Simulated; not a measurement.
# Atomic motion in the optical modes of Ti₃AlC

Ti₃AlC (space group Pm3̄m, No. 221), a = 4.140 Å. The arrows show how the atoms move in two of the vibrations at the zone centre; half a period later all arrows turn round. Modes computed with PBEsol by linear response (a plane-wave cutoff of 420 eV and 8 × 8 × 8 k-points), at the computed lattice constants.

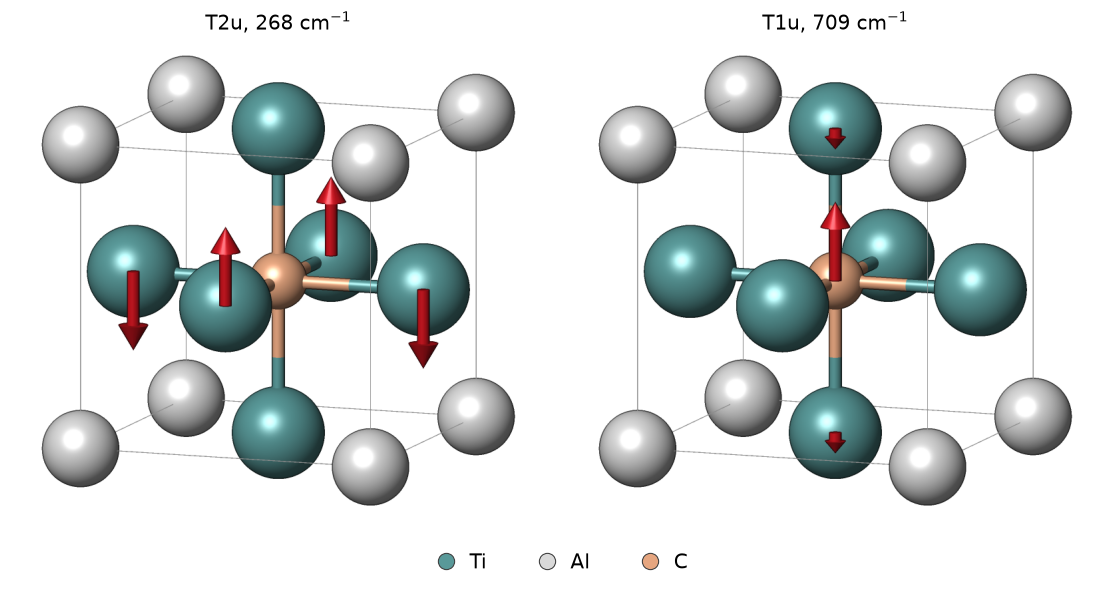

- The T2u mode at 268 cm⁻¹ is threefold, so the motion can also point elsewhere; in it only Ti atoms move.
- The T1u mode at 709 cm⁻¹ is threefold, so the motion can also point elsewhere; in it C has 78 % of the kinetic energy.

Away from the zone centre this structure has imaginary frequencies with PBEsol, so it isn't stable at this level.

The run says nothing on whether this crystal structure is the stable one.

The run (DFPT phonons, PBEsol, Ti3AlC, 5 atoms, k-mesh 8×8×8, cutoff 420 eV) took 30 s on 4 threads of Arm Neoverse V2, shared host.
